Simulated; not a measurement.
Run report: AlN (charge −0.1), single-point calculation

AlN (2 atoms in the cell, total charge −0.1), computed with DFT PBE, scalar-relativistic, plane waves, PAW, no spin polarisation.

The structure derives from a Materials Project entry. Figures and captions count atoms from 1; the log counts them from 0 in places.

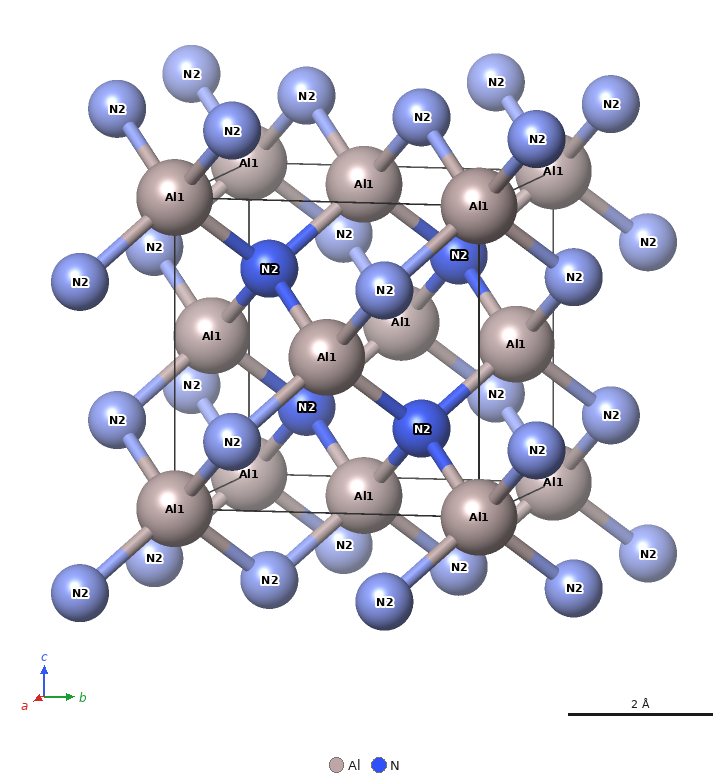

*The input geometry (ball-and-stick view of the cell 4 times as large as that of the calculation, set on its symmetry axes, seen slightly off an axis; neighbours outside the cell are drawn fainter; atoms are numbered from 1 in the order of the input).*

## Results in brief

- outcome: converged
- space group (tolerance 0.01 Å): F-43m (216)
- electrons treated: 8.100
- free energy: −923.1099 eV
- Fermi energy: 11.294 eV
- gap on the k-point mesh: none (metallic)
- pressure: 0.65 GPa
- largest force (length of the vector): under 0.001 eV/Å
- hardware: 2 threads of Intel Xeon (Granite Rapids), 32 GiB of memory available, shared host
- wall time: 10 s (CPU time 20 s)
- peak memory: 0.31 GiB

## Input file
```yaml
crystal:
  lattice:
    - [0.0, 2.1839935596, 2.1839935596]
    - [2.1839935596, 0.0, 2.1839935596]
    - [2.1839935596, 2.1839935596, 0.0]
  atoms:
    - { symbol: Al, position: [0.0, 0.0, 0.0] }
    - { symbol: "N", position: [0.75, 0.75, 0.75] }
total_charge: -0.1
basis:
  ecutwfc: 420
  fft_grid_basis: typed
kpoints:
  mp_grid: { grid: [12, 12, 12] }
hamiltonian:
  xc: pbe
scf:
  occupations: { method: gaussian, width: 0.05 }
output:
  forces: true
  stress: true
  eigenvalues: true
  bader: true
  write_density: true
  volumetric_format: npy
```

Run as:
```bash
dft run input.yaml --threads 2 --pin off --max-ram 4096MiB --backend cpu --events-out ev --progress --plain --runs-dir out
```

## Log
```
Engine: dft, x86_64-unknown-linux-gnu
Pseudopotentials: kind: paw
Pseudopotential: Al, paw, valence charge 3, recommended cutoff 420 eV (normal), Al.paw
Pseudopotential: N, paw, valence charge 5, recommended cutoff 420 eV (normal), N.paw
Functional definition: PBE
  parameter kappa = 0.804
  parameter beta = 0.06672455060314922
  exchange = pbe_x(kappa = kappa, mu = beta*pi^2/3)
  correlation = pbe_c(beta = beta)
Crystal: 2 atoms, lattice volume = 20.835 Å³
Basis set: ecut = 420 eV, 411 PW (Γ), exchange–correlation on 48×48×48 points (8 copies of the dense FFT grid, shifted against one another)
Bands: 9, of which v1, the nominal top of the filled ones, is band 4 counted from 1 (3 counted from 0)
Symmetry: 24 space group operations
Space group: F-43m (ITA 216), of the structure as read, at distance tolerance 2.8e-5 Å
k-points: 72 of 1728 (time reversal used)
Non-local potential: Al, projectors of the file, l = 0: 2, l = 1: 2, l = 2: 1
Non-local potential: N, projectors of the file, l = 0: 2, l = 1: 2, l = 2: 1
PAW form: soft (Blöchl's): semilocal exchange-correlation on the pseudo side does not see the compensation charge
PAW one-centre angular grid: Al, 110 points (default); XC on 64 Gauss nodes
PAW one-centre angular grid: N, 110 points (default); XC on 64 Gauss nodes
Initial density: superposition of atomic densities (neutral atoms scaled as one to the charged cell's electrons: chi_scale 0, normalization atom), corrected by the library's trained network
Initial wavefunctions: pseudopotential atomic-orbital guess
Functional: x = pbe(κ = 0.804, μ = 0.2195149727645171), c = pbe(β = 0.06672455060314922)
SCF iter   1: F=—  HF=-923.139889 eV  |F-HF|=—  |Δ(HF+E_count)|=         —  Δρ=2.17e-2  dr2=1.12e-1  ethr=1.77e-3  ⟨swp⟩=5.4  Hψ=4447  notcnv=0
preconditioner: auto → none  [insulator: Δε(μ)=0.139 eV  Ē_g=16.320 eV  σ=0.050 eV  W_gap=0.81  n_scr=0 (ndim 8)  ℏωp=23.2 eV  f_vac=0.000  D(μ)=0.21/eV (n_scr^D=0)  ε∞_Penn≈3.0]
SCF iter   2: F=—  HF=-923.112949 eV  |F-HF|=—  |Δ(HF+E_count)|=   2.69e-2  Δρ=6.94e-3  dr2=1.32e-2  ethr=1.38e-3  ⟨swp⟩=1.9  Hψ=1369  notcnv=0  defer=20
SCF iter   3: F=—  HF=-923.109843 eV  |F-HF|=—  |Δ(HF+E_count)|=   3.11e-3  Δρ=8.92e-4  dr2=9.69e-5  ethr=1.63e-4  ⟨swp⟩=2.7  Hψ=1072  notcnv=0  defer=63
SCF iter   4: F=—  HF=-923.109893 eV  |F-HF|=—  |Δ(HF+E_count)|=   5.05e-5  Δρ=7.75e-5  dr2=6.06e-7  ethr=1.20e-6  ⟨swp⟩=1.6  Hψ=632  notcnv=0  defer=63
iter 5 did not close the SCF: its close was put off for the readings that it lacked (scf_convergence_deferred on its scf_iter line)
SCF iter   5: F=-923.109893 eV  HF=-923.109893 eV  |F-HF|=4.28e-9  |Δ(HF+E_count)|=   1.98e-7  Δρ=7.63e-6  dr2=3.39e-9  ethr=7.49e-9  ⟨swp⟩=2.4  Hψ=855  notcnv=0  defer=63
SCF iter   6: F=-923.109893 eV  HF=-923.109893 eV  |F-HF|=1.57e-11  |Δ(HF+E_count)|=   4.53e-9  Δρ=2.94e-7  dr2=1.03e-11  ethr=4.19e-11  ⟨swp⟩=4.7  Hψ=2716  notcnv=0
SCF 1 converged in 6 iterations: F = -923.109893 eV  dr2 = 1.03e-11
  greatest PAW one-centre occupation: 0.791 electrons in one spin orbital (limit 2), on the N atom at site 1 (counted from 0), in its partial waves of l = 0
```

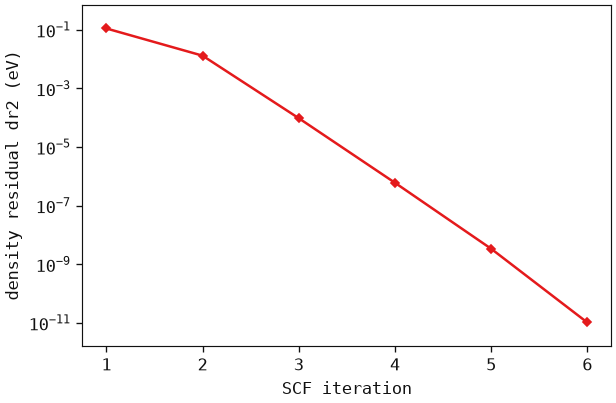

*Convergence of the self-consistent field: density residual dr2 against the SCF iteration.*

The residual falls at every step.

```
SCF converged after 6 iterations
Free energy (F): -923.109893 eV
Harris-Foulkes:  -923.109893 eV  (|F-HF|=1.57e-11)
Internal energy: -923.109631 eV  (E = F + TS)
E sigma→0 (E₀):  -923.109762 eV
Entropy (-TS):   -0.000262 eV (-0.131 meV/atom)
Fermi energy:    11.293767 eV
--- Per-component energies (eV) ---
  E_band       = 15.831947
  E_kinetic    = 161.060547
  E_local      = -222.079046  (includes V_loc(G=0)·N_el)
  E_nonlocal   = 55.742273
  E_hartree    = 76.859801
  E_xc         = -102.799741
  E_vxc        = -109.223898  (∫ρ·V_xc dr)
  E_paw        = -595.290007  (= ΣΔE_a)
  E_vpaw       = -23.387629  (= ΣTr[D̂ρ^β])
  E_aug_tail   = 0.000098  (compensation charges beyond the density's cutoff)
  E_ewald      = -296.603555
  E_smearing   = -0.000262  (= −TS)
  E_closure    = 0.000000  (closes the sum)
  E_deformation_potential = -1.721909  (in the stress; not in F)
  Σ components = -923.109893   (vs F -923.109893, Δ=0.00e0)
--- Forces (eV/Å), atoms counted from 1 ---
  atom   1  Al    -0.00000000     0.00000000     0.00000000
  atom   2  N      0.00000000    -0.00000000     0.00000000
  max |Σ_I F_I| component: 1.85e-16 eV/Å
--- Stress (GPa, compression-positive) ---
        0.648348       0.000000      -0.000000
       -0.000000       0.648348       0.000000
       -0.000000       0.000000       0.648348
  P = ⅓ Tr σ = 0.6483 GPa (6.483 kbar)
--- Band table (eV; the first three rows and the last of 72) ---
  k-point 0: bands = ["-8.0816", "6.8955", "6.8955", "6.8955", "11.0352", "19.4718", "19.4718", "19.4718", "24.4983"]
  k-point 1: bands = ["-7.9795", "6.3029", "6.8595", "6.8595", "11.5254", "19.1899", "19.5721", "19.5721", "23.4811"]
  k-point 2: bands = ["-7.6838", "5.0370", "6.7646", "6.7646", "12.4676", "18.5476", "19.6292", "19.6292", "22.7220"]
  k-point 71: bands = ["-5.3419", "3.1202", "3.4589", "4.1989", "12.8929", "18.2850", "18.8554", "19.0686", "24.1168"]
--- Bader charges: 2 sites ---
  site symbol  charge [e]  shift [e]
     0     Al      2.4047     0.0013
     1      N     -2.5047     0.0013
  estimated error of the sums over rays = 3.0e-4 e
```

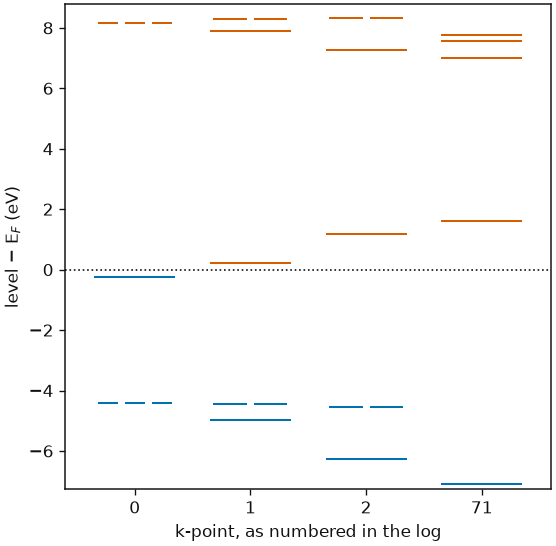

*Kohn–Sham levels near the Fermi level (dotted) at the few k-points that the log prints; levels within 0.02 eV of each other stand side by side.*

The system is metallic on the full mesh.
